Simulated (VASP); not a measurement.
# Structure of HoBi

HoBi, cubic, space group Fm3̄m (No. 225); a = 6.256 Å. The picture shows the structure after relaxing cell and atoms with r²SCAN+U with rVV10 dispersion in VASP.

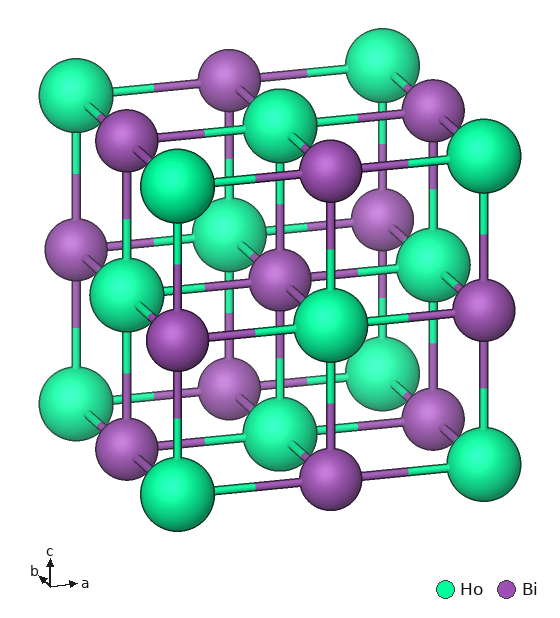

An atom on a face belongs half to this cell, one on an edge a quarter and one at a corner an eighth, since the neighbouring cells share it. That gives:

| element | place | drawn | share of each | atoms |
| --- | --- | --- | --- | --- |
| Ho | at a corner | 8 | 1/8 | 1 |
| Ho | on a face | 6 | 1/2 | 3 |
| Bi | on an edge | 12 | 1/4 | 3 |
| Bi | inside | 1 | 1 | 1 |

So the cell holds 4 Ho and 4 Bi, which is four formula units of HoBi.

Its volume is 244.88 Å³ and the atoms in it weigh 1495.64 u, so the density is 1495.64 × 1.6605 / 244.88 = 10.14 g/cm³.

Measured cost: 7.2 min on 2 MPI ranks of AMD EPYC 9R45 (Zen 5), shared host (VASP, cell relaxation, r2SCAN+U+rVV10, spin-polarised, HoBi, 2 atoms, k-mesh 6×6×6, cutoff 450 eV).
